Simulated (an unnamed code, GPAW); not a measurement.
**PtSeO (model structure): what the settings do to the optical spectrum**

Aim: to see which settings the spectrum of PtSeO (model structure) depends on. The cell was made here by substitution or stacking, whether or not such a phase is known. The cell is first relaxed with the unnamed code.

Program: GPAW 26.7.0. Level of theory: DFT, RPBE, plane-wave PAW (GPAW data sets), scalar-relativistic, RPA, optical limit. Results are calculated unless marked as measured.

**1. Set-up**

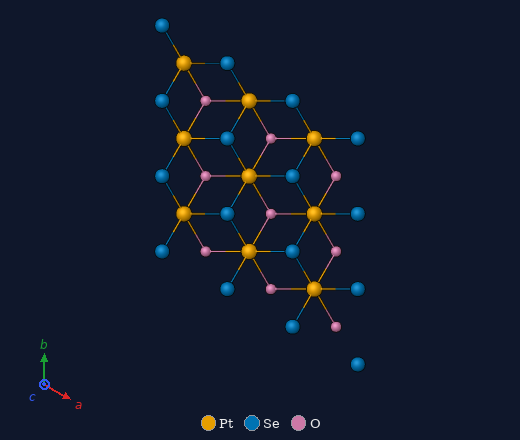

The starting structure, seen from above (platinum orange, selenium blue, oxygen pink). 3×3×1 cells are drawn. Bonds to atoms that aren't drawn are left out. Some periodic images of atoms are drawn too.

The cell holds 3 atoms: 1 Pt, 1 Se and 1 O. Cell: a = 3.324 Å, b = 3.324 Å, c = 28.391 Å, α = 90.0°, β = 90.0°, γ = 120.0°. All S replaced by O in a single layer of PtSeS. Vacuum lies along c. The height across the vacuum is the one that the program set for its solve, not the one typed.

**2. Relaxation**

The structure was built or cut out here, so it is relaxed before any spectrum is computed.

This step: DFT, RPBE, plane-wave PAW, default files, scalar-relativistic, relaxation (unnamed code).

Input file input.yaml:

```yaml
crystal:
  lattice:
    - [3.3244358446, -2.9e-09, 0.0]
    - [-1.6622179198, 2.8790458961, 0.0]
    - [0.0, 0.0, 18.54275283]
  atoms:
    - { symbol: Pt, position: [0.3333333333, 0.6666666667, 0.4968024] }
    - { symbol: Se, position: [0.0, 0.0, 0.56189807] }
    - { symbol: O, position: [0.6666666667, 0.3333333333, 0.43810193] }
  periodic: [true, true, false]
kpoints:
  mp_grid: { grid: [8, 8, 1] }
scf:
  occupations: { method: fermi_dirac, width: 0.05 }
hamiltonian:
  xc: rpbe
output:
  forces: true
  stress: true
relax:
  f_tol: 0.02
  max_steps: 50
  cell: {}
```

Started as:

```bash
dft run input.yaml --threads 1 --pin off --max-ram 4096MiB --backend cpu --events-out ev --progress --plain --runs-dir out
```

Numbers of over 12 decimals in the logs are rounded to 6 here.

Log:

```text
[...]
F+E_penalty+E_count = -18579.38180989 eV   max|allowed force component| = 5.140e-3 eV/Å   (the final SCF, on the basis selected at the relaxed cell)
  cell:  # Å, volume = 302.8545 Å³
    - [3.509627, -3.0545543738722667e-9, 0]
    - [-1.754814, 3.039426, 0]
    - [0, 0, 28.391042]
  atoms:
    - { symbol: Pt, position: [0.333333, 0.666667, 0.321795] }
    - { symbol: Se, position: [7.472896781308913e-19, 0, 0.367578] }
    - { symbol: O, position: [0.666667, 0.333333, 0.288219] }
[key lines of the parts left out:]
SCF converged after 9 iterations
Free energy (F): -18579.381810 eV
Fermi energy:    -5.664235 eV
P = ½ c Tr σ = 0.0179 N/m
```

Run time: 48 s. Hardware: 1 thread of Arm Neoverse V1, shared host; peak memory 0.45 GiB.

With the open boundary the program solves in a cell lengthened to 28.4 Å along the normal; volumes below are of that cell.

Relaxation path:

```
step  energy less that of the first step (eV)  largest force component (eV/Å)  volume (Å³)
   1                                   0.0000                          4.2054       271.74
   2                                  -0.5705                          0.6509       298.84
   3                                  -0.5804                          0.1232       300.81
   4                                  -0.5814                          0.0192       301.49
   5                                  -0.5814                          0.0007       301.48
  6*                                  -0.5957                          0.0019       301.48
   7                                  -0.5958                          0.0051       302.85
  8*                                  -0.5960                          0.0051       302.85
```

Relaxation steps marked * repeat the geometry before them on a plane-wave basis chosen anew for their cell, so energy and pressure can jump there.

The run keeps the 6 symmetry operations that it works with, so distortions that break them were not tested.

```csv
cell as run,before,after,change
a (Å),3.324,3.510,+5.6 %
b (Å),3.324,3.510,+5.6 %
```

The atoms that moved most (Å, along periodic axes as changes of fractional coordinates times the final cell, across vacuum about the mean position):

```
atom     dx     dy      dz  length
 Pt1  0.000  0.000  -0.076   0.076
  O3  0.000  0.000   0.059   0.059
 Se2  0.000  0.000   0.017   0.017
```

Final coordinates:

```
Pt Se O
1.0
     3.50963    0.00000    0.00000
    -1.75481    3.03943    0.00000
     0.00000    0.00000   28.39104
Pt Se O
1 1 1
Direct
  0.33333 0.66667 0.32179
  0.00000 0.00000 0.36758
  0.66667 0.33333 0.28822
```

The relaxation ends with a largest force component of 0.0051 eV/Å.

**3. Ground state**

The self-consistent density comes first; it also tells whether there is a gap, which decides the occupations and the need for a Drude term.

This step: DFT, RPBE, plane-wave PAW (GPAW data sets), scalar-relativistic, ground state (GPAW 26.7.0).

The cell differs from the one that the last finished run ended in (c 28.391 → 18.543 Å).

Input file gs.py:

```python
from ase import Atoms
from ase.dft.bandgap import bandgap
from gpaw import GPAW, PW, FermiDirac

atoms = Atoms(['Pt', 'Se', 'O'],
              cell=[[3.509627287908, -0.000000003080, 0.000000000000],
                    [-1.754813641287, 3.039426390683, 0.000000000000],
                    [0.000000000000, 0.000000000000, 18.542752830000]],
              scaled_positions=[[0.333333333333, 0.666666666667, 0.490654627400],
                                [0.000000000000, 0.000000000000, 0.560753885800],
                                [0.666666666667, 0.333333333333, 0.439246114200]],
              pbc=[True, True, False])
atoms.calc = GPAW(mode=PW(450), xc='RPBE', kpts={'size': (7, 7, 1), 'gamma': True},
                  occupations=FermiDirac(0.05), maxiter=150, txt='gs.txt')
print('energy (eV)', atoms.get_potential_energy())
print('Fermi level (eV)', atoms.calc.get_fermi_level())
print('valence electrons', atoms.calc.get_number_of_electrons())
print('gap (eV)', bandgap(atoms.calc, output=None)[0])
print('direct gap (eV)', bandgap(atoms.calc, direct=True, output=None)[0])
atoms.calc.write('gs.gpw')
```

Started as:

```bash
OMP_NUM_THREADS=1 python gs.py
```

Log:

```text
__  _  _
 | _ |_)|_||  |
 |__||  | ||/\| - 26.7.0

Versions:
  Python: 3.12.14
  ASE:    3.29.0
  Numpy:  2.5.5
  Scipy:  1.18.1
  Libxc:  7.0.0

Input parameters:
  mode=PW(ecut=450.000000),
  kpts=MonkhorstPack(size=(7, 7, 1), gamma=True),
  maxiter=150,
  occupations=Occupations(name='fermi-dirac', width=0.05, fixmagmom=False),
  xc=XC(name='RPBE')

Diagonalizing LCAO Hamiltonian
Converting LCAO to pw mode

[...]
|         18 |         3.200 |     0.000 |
|         19 |         3.934 |     0.000 |

Gap: 1.023 eV
Transition (v -> c):
  (s=0, k=2, n=13, [0.29, -0.14, 0.00]) -> (s=0, k=6, n=14, [0.43, 0.29, 0.00])
Direct/indirect transitions are different
Direct gap: 1.351 eV
Transition at: (s=0, k=6, n=13, [0.43, 0.29, 0.00])
vacuum-level: 3.159  # V

--- standard output ---
energy (eV) -13.652302
Fermi level (eV) -2.485847
valence electrons 28.0
gap (eV) 1.022562
direct gap (eV) 1.351174
[key lines of the parts left out:]
Converged in 16 steps
Free energy:     -13.652308
dipole moment: (-8.803398, -9.806759, 0.200250)  # |e|*Ang
```

Read-outs, printed or worked out from the files:

- energy: -13.65 eV
- Fermi energy: -2.486 eV
- gap on the k-mesh: 1.023 eV
- direct gap on the mesh: 1.351 eV
- electrons: 28

There is a gap, 1.02 eV on this mesh (points off the mesh can give less), so no carriers' term is needed.

**4. Bands for the response**

At the fixed density, many empty bands are solved on the mesh of the response, since the spectrum sums over them.

This step: DFT, RPBE, plane-wave PAW (GPAW data sets), scalar-relativistic, bands at fixed density (GPAW 26.7.0).

Input file nscf.py:

```python
from ase.dft.bandgap import bandgap
from gpaw import GPAW, FermiDirac

calc = GPAW('gs.gpw').fixed_density(kpts={'size': (24, 24, 1), 'gamma': True}, nbands=55, convergence={'bands': 49},
                                    occupations=FermiDirac(0.001), txt='nscf.txt')
print('gap (eV)', bandgap(calc, output=None)[0])
print('direct gap (eV)', bandgap(calc, direct=True, output=None)[0])
print('top band over the Fermi level (eV)', min(calc.get_eigenvalues(kpt=k)[48] for k in range(len(calc.get_ibz_k_points()))) - calc.get_fermi_level())
calc.write('full.gpw', mode='all')
```

Started as:

```bash
OMP_NUM_THREADS=1 python nscf.py
```

Log:

```text
Diagonalizing LCAO Hamiltonian
Converting LCAO to pw mode
convergence criteria:
- Maximum integral of absolute [eigenst]ate change: 4e-08 eV^2 / valence electron
maximum number of iterations: 150

SCF iterations
|iter     |      energy | eigst |  dens |
|iter:   1||             | +3.43 |       |
|iter:   2||             | +2.01 |       |
|iter:   3||             | +1.01 |       |
[...]
|iter:  12||             | -6.28 |       |
|iter:  13||             | -6.88 |       |
|iter:  14||             | -7.42c|       |
SCF steps: 14
  __  _  _
 | _ |_)|_||  |
 |__||  | ||/\| - 26.7.0

Versions:
  Python: 3.12.14
  ASE:    3.29.0
  Numpy:  2.5.5
  Scipy:  1.18.1
  Libxc:  7.0.0

Input parameters:
  mode=PW(ecut=450.000000),
  convergence={'bands': 49},
  gpts=array([18, 18, 96]),
  kpts=MonkhorstPack(size=(24, 24, 1), gamma=True),
  maxiter=150,
  nbands=55,
  occupations=Occupations(name='fermi-dirac', width=0.001, fixmagmom=False),
  parallel={},
  xc=XC(name='RPBE')

--- standard output ---
gap (eV) 0.903886
direct gap (eV) 1.307110
top band over the Fermi level (eV) 19.423400
```

Numbers from this step:

```
gap on the k-mesh      : 0.9039 eV
direct gap on the mesh : 1.307 eV
```

**5. Dielectric function, RPA**

Local fields let the induced charge screen the field inside the cell, which as a rule lowers ε, most along directions where the density is uneven.

This step: DFT, RPBE, plane-wave PAW (GPAW data sets), scalar-relativistic, RPA, optical limit (GPAW 26.7.0).

Input file df.py:

```python
from gpaw.response.df import DielectricFunction

df = DielectricFunction('full.gpw', frequencies={'type': 'nonlinear', 'domega0': 0.03, 'omega2': 8},
                        ecut=80,
                        eta=0.1,
                        nbands=49,
                        truncation='2D',
                        txt='df.txt')
for direction in ['x', 'z']:
    df.get_polarizability(xc='RPA', direction=direction, filename=f'df_{direction}.csv')
```

Started as:

```bash
OMP_NUM_THREADS=1 python df.py
```

Log:

```text
Using integrator: PointIntegrator
NonLinearFrequencyDescriptor(from 0.000 to 75.754 eV, 514 points)
Nonperiodic BCs:  [False False  True]
Using integrator: PointIntegrator
NonLinearFrequencyDescriptor(from 0.000 to 75.754 eV, 514 points)
Nonperiodic BCs:  [False False  True]

Calculating chi0 body with:
    Ground state adapter containing:
    Number of spins: 1
    Number of kpoints: 576
    Number of irreducible kpoints: 61
    Number of completely occupied states: 14
    Number of partially occupied states: 14

    Linear response parametrization:
    q_c: [0.0, 0.0, 0.0]
[...]
Calculating chi0 optical extensions with:
    Ground state adapter containing:
    Number of spins: 1
    Number of kpoints: 576
    Number of irreducible kpoints: 61
    Number of completely occupied states: 14
    Number of partially occupied states: 14

    Linear response parametrization:
    Number of frequency points: 514
    Planewave cutoff: 80.0
    Number of bands: 49
    Number of planewaves: 345
    Broadening (eta): 0.1
Integrating chi0 head and wings.

Symmetries of q_c:
    Direct symmetries (Uq -> q): 6
    Indirect symmetries (TUq -> q): 6
In total 12 allowed symmetries.

61 groups of equivalent kpoints. 89.409722% reduction.

Integral kind: spectral function wings
```

Read-outs, printed or worked out from the files:

```
static polarisability along x : 5.090 Å
strongest absorbance peak     : 3.578 eV
peak absorbance               : 11.00 %
```

The absorbance of the free sheet, E ∥ x has structure finer than the step of the table below, so its rows give means over 1 eV, whole bins alone (the curve runs from 0 to 19.3 eV). Peaks (eV: height): 1.6: 4.49, 3.6: 11.0, 4.6: 8.94, 6.3: 8.88, 7.8: 9.49, 13.0: 6.75.

Values under the direct gap are tails of Lorentzian lines. The absorbance of the free sheet, E ∥ x by photon energy; means over each step:

```csv
photon energy (eV),"absorbance of the free sheet, E ∥ x (%)"
1,0.839
2,5.43
3,10.4
4,8.65
5,5.94
6,5.93
7,7.48
8,8.86
9,5.62
10,5.28
11,4.64
12,4.86
13,6.27
14,5.85
15,5.07
16,4.51
17,4.68
18,4.50
```

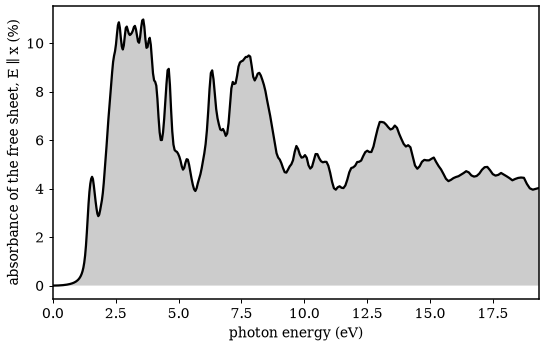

Absorbance of the free sheet, E ∥ x, plotted against photon energy.

**6. Scissors of 0.5 eV**

A scissors shift moves all empty bands up rigidly, as a cheap stand-in for the quasiparticle correction.

Changes to df.py since step 5:

```diff
@@ -7,4 +7,5 @@
                         truncation='2D',
+                        eshift=0.5,
                         txt='df.txt')
-for direction in ['x', 'z']:
+for direction in ['x']:
     df.get_polarizability(xc='RPA', direction=direction, filename=f'df_{direction}.csv')
```

Started as:

```bash
OMP_NUM_THREADS=1 python df.py
```

Log:

```text
Using integrator: PointIntegrator
NonLinearFrequencyDescriptor(from 0.000 to 75.754 eV, 514 points)
Nonperiodic BCs:  [False False  True]
Using integrator: PointIntegrator
NonLinearFrequencyDescriptor(from 0.000 to 75.754 eV, 514 points)
Nonperiodic BCs:  [False False  True]

Calculating chi0 body with:
    Ground state adapter containing:
    Number of spins: 1
    Number of kpoints: 576
    Number of irreducible kpoints: 61
    Number of completely occupied states: 14
    Number of partially occupied states: 14

    Linear response parametrization:
    q_c: [0.0, 0.0, 0.0]
[...]
Calculating chi0 optical extensions with:
    Ground state adapter containing:
    Number of spins: 1
    Number of kpoints: 576
    Number of irreducible kpoints: 61
    Number of completely occupied states: 14
    Number of partially occupied states: 14

    Linear response parametrization:
    Number of frequency points: 514
    Planewave cutoff: 80.0
    Number of bands: 49
    Number of planewaves: 345
    Broadening (eta): 0.1
Integrating chi0 head and wings.

Symmetries of q_c:
    Direct symmetries (Uq -> q): 6
    Indirect symmetries (TUq -> q): 6
In total 12 allowed symmetries.

61 groups of equivalent kpoints. 89.409722% reduction.

Integral kind: spectral function wings
```

This step gave:

* static polarisability along x: 4.362 Å
* strongest absorbance peak: 3.116 eV
* peak absorbance: 12.77 %

The absorbance of the free sheet has structure finer than the step of the table below, so its rows give means over 1 eV, whole bins alone (the curve runs from 0 to 19.3 eV). Peaks (eV: height): base run 1.6: 4.49, 3.6: 11.0, 4.6: 8.94, 6.3: 8.88, 7.8: 9.49, 13.0: 6.75; scissors of 0.5 eV 2.1: 5.87, 3.1: 12.7, 5.1: 9.91, 6.8: 9.55, 8.3: 10.1, 13.5: 7.01.

The runs together. The absorbance of the free sheet by photon energy; means over each step:

```csv
photon energy (eV),base run (%),scissors of 0.5 eV (%)
1,0.839,0.112
2,5.43,3.40
3,10.4,10.4
4,8.65,11.6
5,5.94,7.82
6,5.93,5.14
7,7.48,7.53
8,8.86,9.41
9,5.62,7.85
10,5.28,5.43
11,4.64,5.38
12,4.86,4.52
13,6.27,5.80
14,5.85,6.68
15,5.07,5.45
16,4.51,4.89
17,4.68,4.73
18,4.50,4.83
```

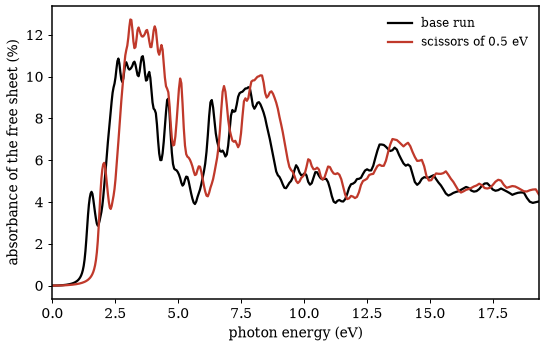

Absorbance of the free sheet, plotted against photon energy.

The static polarisability goes from 5.09 to 4.36 Å and the strongest peak, at 3.58 eV before, now lies at 3.12 eV.

**7. Broadening, 0.3 eV**

The broadening is typed; it stands in for lifetimes and for the finite mesh, and it sets peak heights.

Changes to df.py since step 6:

```diff
@@ -4,6 +4,5 @@
                         ecut=80,
-                        eta=0.1,
+                        eta=0.3,
                         nbands=49,
                         truncation='2D',
-                        eshift=0.5,
                         txt='df.txt')
```

Started as:

```bash
OMP_NUM_THREADS=1 python df.py
```

Log:

```text
Using integrator: PointIntegrator
NonLinearFrequencyDescriptor(from 0.000 to 75.754 eV, 514 points)
Nonperiodic BCs:  [False False  True]
Using integrator: PointIntegrator
NonLinearFrequencyDescriptor(from 0.000 to 75.754 eV, 514 points)
Nonperiodic BCs:  [False False  True]

Calculating chi0 body with:
    Ground state adapter containing:
    Number of spins: 1
    Number of kpoints: 576
    Number of irreducible kpoints: 61
    Number of completely occupied states: 14
    Number of partially occupied states: 14

    Linear response parametrization:
    q_c: [0.0, 0.0, 0.0]
[...]
Calculating chi0 optical extensions with:
    Ground state adapter containing:
    Number of spins: 1
    Number of kpoints: 576
    Number of irreducible kpoints: 61
    Number of completely occupied states: 14
    Number of partially occupied states: 14

    Linear response parametrization:
    Number of frequency points: 514
    Planewave cutoff: 80.0
    Number of bands: 49
    Number of planewaves: 345
    Broadening (eta): 0.3
Integrating chi0 head and wings.

Symmetries of q_c:
    Direct symmetries (Uq -> q): 6
    Indirect symmetries (TUq -> q): 6
In total 12 allowed symmetries.

61 groups of equivalent kpoints. 89.409722% reduction.

Integral kind: spectral function wings
```

This step gave:

```
static polarisability along x : 5.026 Å
strongest absorbance peak     : 3.319 eV
peak absorbance               : 9.583 %
```

(Continued in part 2 of 2.)

[Machine, clock and banner lines and Python warnings are left out of the logs.]

[Logs are printed without paths, hosts, clocks, repeated set-up lines and the standing remarks that a program may print on its own settings, such as how far it seeks lower states.]

[Hosts, paths, dates, database ids (printed as entryN), source tags and the programs' standing remarks are cut or masked in the printed files.]
